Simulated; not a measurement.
# BHO (singlet): correlated methods under varied settings at distance B1–H3 = 1.444 Å

Aim: run BHO (singlet) at one geometry under a spread of methods and options, and see what each costs and gives.

Computed with an electronic-structure code, Gaussian basis. Level: the settings change from run to run.

27 further runs of the same task are left out: 4 for a known fault of the program, 2 for a mislabelled method, 16 that didn't finish, 5 set aside as unsound or not needed.

**1. The system**

The geometry derives from a PBE0/def2-TZVP stationary point (not a proven minimum). One bond is set to the value named and the two fragments are kept rigid.

3 atoms, charge 0, spin multiplicity 1.

Atoms are counted from 1 here; the program's logs count them from 0.

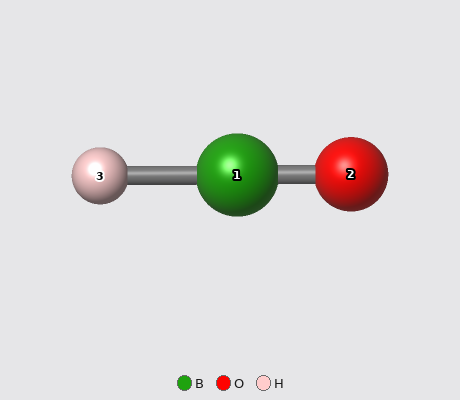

The structure; boron green, oxygen red, hydrogen pink; atoms are numbered from 1 in the order of the file.

**2. CCSD(T) on RHF/6-31G**

The input, in.yaml:

```yaml
crystal:
  periodic: [false, false, false]
  atoms:
    - {symbol: B, position_ang: [0.000000, 0.000000, -0.082013]}
    - {symbol: O, position_ang: [0.000000, 0.000000, -1.279974]}
    - {symbol: H, position_ang: [0.000000, 0.000000, 1.361987]}
basis:
  gaussian: {orbitals: 6-31G}
magnetization: {spin_polarized: false}
correlation: {method: ccsd_t, electrons: all, diis_vectors: 12}
scf: {omitted_lower_state_checks: [cluster_reference]}
output: {forces: true}
```

On the command line:

```console
> dft run in.yaml --threads 1 --pin off --events-out ev --progress --plain --max-ram 2393MiB
```

Standard output:

```text
Functional definition: HF
  name "HF"
  cite "Fock, Z. Phys. 61, 126 (1930) doi:10.1007/BF01340294"
  parent pbe
  exchange = exact_x
  correlation = 0
these checks for a lower state are left out or cut short: cluster_reference
233 factors; integrals over basis functions are off by at most 2.2e-4 eV
mean field evaluation 1: about -2719.7242 eV, gradient 4.1e1 eV
mean field evaluation 2: about -2719.7287 eV, gradient 4.1e1 eV
mean field evaluation 4: about -2723.5148 eV, gradient 2.1e0 eV
mean field evaluation 8: about -2723.5447 eV, gradient 1.3e-4 eV
mean field -2723.54469839 eV, -100.0884215808 hartree, gradient 1.7e-6 eV, S^2 0.000000; 0 other end points of the search recorded, 0 dependent functions left out
reference -2723.54469839 eV, -100.0884215808 hartree; 7, 7 occupied and 13, 13 virtual orbitals, 233 factors
second order -5.40356658 eV of doubles, -0.00000000 eV of singles
cycle   1  -5.08986976 eV  change    3.1e-1 eV  update   1.1e-1
cycle   2  -5.38992764 eV  change   -3.0e-1 eV  update   3.6e-2
cycle   3  -5.49126221 eV  change   -1.0e-1 eV  update   1.9e-2
cycle   4  -5.49076299 eV  change    5.0e-4 eV  update   3.6e-3
cycle   5  -5.49243957 eV  change   -1.7e-3 eV  update   1.4e-3
cycle   6  -5.49379075 eV  change   -1.4e-3 eV  update   5.0e-4
cycle   7  -5.49352343 eV  change    2.7e-4 eV  update   1.5e-4
cycle   8  -5.49353665 eV  change   -1.3e-5 eV  update   4.1e-5
cycle   9  -5.49354023 eV  change   -3.6e-6 eV  update   1.3e-5
cycle  10  -5.49353490 eV  change    5.3e-6 eV  update   3.6e-6
perturbative correction -0.19081539 eV, -0.0070123361 hartree
the calculation of the forces begins
mean field evaluation 16: about -2723.5447 eV, gradient 1.7e-6 eV
Total energy: -2729.22904868 eV, -100.2973176010 hartree
Atom 0 at     0.000000     0.000000    -0.082013 Å, force    -0.000000     0.000000     7.189406 eV/Å
Atom 1 at     0.000000     0.000000    -1.279974 Å, force    -0.000000    -0.000000    -3.458472 eV/Å
Atom 2 at     0.000000     0.000000     1.361987 Å, force    -0.000000    -0.000000    -3.730934 eV/Å
Dipole moment:     0.000000     0.000000     0.510628 e Å
Checks for a lower state left out: cluster_reference
```

Run time: 0.27 s. Hardware: 1 thread of Arm Neoverse V1, shared host.

From the report: correlation -5.6844 eV; T1 0.020; largest double amplitude 0.09.

**3. CCSD on RHF/6-31G**

Edit in.yaml of step 2 so:

```diff
@@ -9,4 +9,2 @@
 magnetization: {spin_polarized: false}
-correlation: {method: ccsd_t, electrons: all, diis_vectors: 12}
-scf: {omitted_lower_state_checks: [cluster_reference]}
-output: {forces: true}
+correlation: {method: ccsd, electrons: outside_noble_gas}
```

The command is unchanged.

Standard output:

```text
Functional definition: HF
  name "HF"
  cite "Fock, Z. Phys. 61, 126 (1930) doi:10.1007/BF01340294"
  parent pbe
  exchange = exact_x
  correlation = 0
233 factors; integrals over basis functions are off by at most 2.2e-4 eV
mean field evaluation 1: about -2719.7242 eV, gradient 4.1e1 eV
mean field evaluation 2: about -2719.7287 eV, gradient 4.1e1 eV
mean field evaluation 4: about -2723.5148 eV, gradient 2.1e0 eV
mean field evaluation 8: about -2723.5447 eV, gradient 1.3e-4 eV
mean field evaluation 16: about -2723.5040 eV, gradient 2.1e0 eV
mean field -2723.54469839 eV, -100.0884215808 hartree, gradient 1.7e-6 eV, S^2 0.000000; 0 other end points of the search recorded, 0 dependent functions left out
2 core orbitals not correlated: weight in the atoms' cores, before any rotation towards them, 1.000 or more for the frozen orbitals, at most 0.000 for the correlated occupied ones
reference -2723.54469839 eV, -100.0884215808 hartree; 5, 5 occupied and 13, 13 virtual orbitals, 233 factors
second order -5.34209877 eV of doubles, -0.00000000 eV of singles
cycle   1  -5.03449815 eV  change    3.1e-1 eV  update   1.1e-1
cycle   2  -5.33323271 eV  change   -3.0e-1 eV  update   3.6e-2
cycle   3  -5.43460732 eV  change   -1.0e-1 eV  update   1.9e-2
cycle   4  -5.43437238 eV  change    2.3e-4 eV  update   3.6e-3
cycle   5  -5.43606308 eV  change   -1.7e-3 eV  update   1.4e-3
cycle   6  -5.43738592 eV  change   -1.3e-3 eV  update   5.0e-4
cycle   7  -5.43712042 eV  change    2.7e-4 eV  update   1.4e-4
cycle   8  -5.43713531 eV  change   -1.5e-5 eV  update   4.1e-5
cycle   9  -5.43713889 eV  change   -3.6e-6 eV  update   1.3e-5
cycle  10  -5.43713216 eV  change    6.7e-6 eV  update   3.6e-6
Total energy: -2728.98183054 eV, -100.2882325022 hartree
```

It took 0.15 s on 1 thread of Arm Neoverse V1, shared host.

From the report: correlation -5.4371 eV; T1 0.024; largest double amplitude 0.09.

**4. MRCISD+Q(8,4)/6-31G**

Edit in.yaml of step 3 so:

```diff
@@ -8,3 +8,2 @@
   gaussian: {orbitals: 6-31G}
-magnetization: {spin_polarized: false}
-correlation: {method: ccsd, electrons: outside_noble_gas}
+correlation: {method: fic_mrcisd_q, electrons: valence, active_space: {window: {electrons: 8, orbitals: 4}}}
```

Same command.

Standard output:

```text
Functional definition: HF
  name "HF"
  cite "Fock, Z. Phys. 61, 126 (1930) doi:10.1007/BF01340294"
  parent pbe
  exchange = exact_x
  correlation = 0
233 factors; integrals over basis functions are off by at most 2.2e-4 eV
mean field evaluation 1: about -2719.7242 eV, gradient 4.1e1 eV
mean field evaluation 2: about -2719.7287 eV, gradient 4.1e1 eV
mean field evaluation 4: about -2723.5148 eV, gradient 2.1e0 eV
mean field evaluation 8: about -2723.5447 eV, gradient 1.3e-4 eV
mean field -2723.54469839 eV, -100.0884215808 hartree, gradient 1.7e-6 eV, S^2 0.000000; 0 other end points of the search recorded, 0 dependent functions left out
reference -2723.54469839 eV, -100.0884215808 hartree; 7, 7 occupied and 13, 13 virtual orbitals, 233 factors
state -2723.54469839 eV, -100.0884215808 hartree
contracted CI cycle   1: correlation 0.00000000 eV, 0.0000000000 hartree, residual 2.06e1 eV
contracted CI cycle   2: correlation -4.70715734 eV, -0.1729848416 hartree, residual 4.00e0 eV
contracted CI cycle   3: correlation -5.02980676 eV, -0.1848419890 hartree, residual 1.59e0 eV
contracted CI cycle   4: correlation -5.07284099 eV, -0.1864234677 hartree, residual 5.78e-1 eV
contracted CI cycle   5: correlation -5.07878912 eV, -0.1866420576 hartree, residual 1.73e-1 eV
contracted CI cycle   6: correlation -5.07936054 eV, -0.1866630570 hartree, residual 5.43e-2 eV
contracted CI cycle   7: correlation -5.07941188 eV, -0.1866649435 hartree, residual 1.66e-2 eV
contracted CI cycle   8: correlation -5.07941623 eV, -0.1866651036 hartree, residual 5.15e-3 eV
contracted CI cycle   9: correlation -5.07941665 eV, -0.1866651189 hartree, residual 1.41e-3 eV
state -2723.54469839 eV, -100.0884215808 hartree; corrected -2729.05961081 eV, -100.2910908743 hartree
WARN: 4 active orbitals are nearly empty or full. The corrections depend on them more than the energy does, and are more stable in an active space without them
Total energy: -2729.05961081 eV, -100.2910908743 hartree
```

Wall time 0.42 s (1 thread of Arm Neoverse V1, shared host).

From the report: 1 determinant; active occupations 2.00, 2.00, 2.00, 2.00. The report marks this result as in doubt.

**5. BCCD on RHF/6-31G***

Edit in.yaml of step 4 so:

```diff
@@ -7,3 +7,4 @@
 basis:
-  gaussian: {orbitals: 6-31G}
-correlation: {method: fic_mrcisd_q, electrons: valence, active_space: {window: {electrons: 8, orbitals: 4}}}
+  gaussian: {orbitals: "6-31G*"}
+magnetization: {spin_polarized: false}
+correlation: {method: bccd, electrons: outside_noble_gas}
```

The command is unchanged.

Standard output:

```text
Functional definition: HF
  name "HF"
  cite "Fock, Z. Phys. 61, 126 (1930) doi:10.1007/BF01340294"
  parent pbe
  exchange = exact_x
  correlation = 0
298 factors; integrals over basis functions are off by at most 9.4e-4 eV
mean field evaluation 1: about -2721.1998 eV, gradient 4.1e1 eV
mean field evaluation 2: about -2721.2038 eV, gradient 4.1e1 eV
mean field evaluation 4: about -2724.8491 eV, gradient 2.3e0 eV
mean field evaluation 8: about -2724.8807 eV, gradient 1.3e-1 eV
mean field evaluation 16: about -2724.8725 eV, gradient 5.1e-1 eV
mean field -2724.88083458 eV, -100.1375236804 hartree, gradient 2.6e-6 eV, S^2 0.000000; 0 other end points of the search recorded, 0 dependent functions left out
2 core orbitals not correlated: weight in the atoms' cores, before any rotation towards them, 1.000 or more for the frozen orbitals, at most 0.000 for the correlated occupied ones
reference -2724.88083458 eV, -100.1375236804 hartree; 5, 5 occupied and 25, 25 virtual orbitals, 298 factors
second order -7.07572385 eV of doubles, -0.00000000 eV of singles
cycle   1  -6.89272731 eV  change    1.8e-1 eV  update   1.0e-1
cycle   2  -7.16099547 eV  change   -2.7e-1 eV  update   4.3e-2
cycle   3  -7.25293801 eV  change   -9.2e-2 eV  update   1.9e-2
cycle   4  -7.25089195 eV  change    2.0e-3 eV  update   5.2e-3
cycle   5  -7.25069181 eV  change    2.0e-4 eV  update   1.4e-3
cycle   6  -7.25197433 eV  change   -1.3e-3 eV  update   3.7e-4
cycle   7  -7.25184954 eV  change    1.2e-4 eV  update   1.2e-4
cycle   8  -7.25180460 eV  change    4.5e-5 eV  update   3.1e-5
cycle   9  -7.25181765 eV  change   -1.3e-5 eV  update   1.4e-5
cycle  10  -7.25181509 eV  change    2.6e-6 eV  update   3.5e-6
Total energy: -2732.13264968 eV, -100.4040229696 hartree
```

Run time: 0.27 s. Hardware: 1 thread of Arm Neoverse V1, shared host.

From the report: correlation -7.2518 eV; largest double amplitude 0.09.

**6. CASCI(10,6)/6-31G**

Edit in.yaml of step 5 so:

```diff
@@ -7,4 +7,3 @@
 basis:
-  gaussian: {orbitals: "6-31G*"}
-magnetization: {spin_polarized: false}
-correlation: {method: bccd, electrons: outside_noble_gas}
+  gaussian: {orbitals: 6-31G}
+correlation: {active_space: {window: {electrons: 10, orbitals: 6}, fixed_orbitals: true}}
```

Launched as before.

Standard output:

```text
Functional definition: HF
  name "HF"
  cite "Fock, Z. Phys. 61, 126 (1930) doi:10.1007/BF01340294"
  parent pbe
  exchange = exact_x
  correlation = 0
233 factors; integrals over basis functions are off by at most 2.2e-4 eV
mean field evaluation 1: about -2719.7242 eV, gradient 4.1e1 eV
mean field evaluation 2: about -2719.7287 eV, gradient 4.1e1 eV
mean field evaluation 4: about -2723.5148 eV, gradient 2.1e0 eV
mean field evaluation 8: about -2723.5447 eV, gradient 1.3e-4 eV
mean field -2723.54469839 eV, -100.0884215808 hartree, gradient 1.7e-6 eV, S^2 0.000000; 0 other end points of the search recorded, 0 dependent functions left out
reference -2723.54469839 eV, -100.0884215808 hartree; 7, 7 occupied and 13, 13 virtual orbitals, 233 factors
state -2723.78125590 eV, -100.0971149089 hartree
Total energy: -2723.78125590 eV, -100.0971149089 hartree
```

It took 0.09 s on 1 thread of Arm Neoverse V1, shared host.

From the report: 18 determinants; active occupations 2.00, 2.00, 2.00, 2.00, 1.98, 0.02.

(Continued in part 2 of 2.)
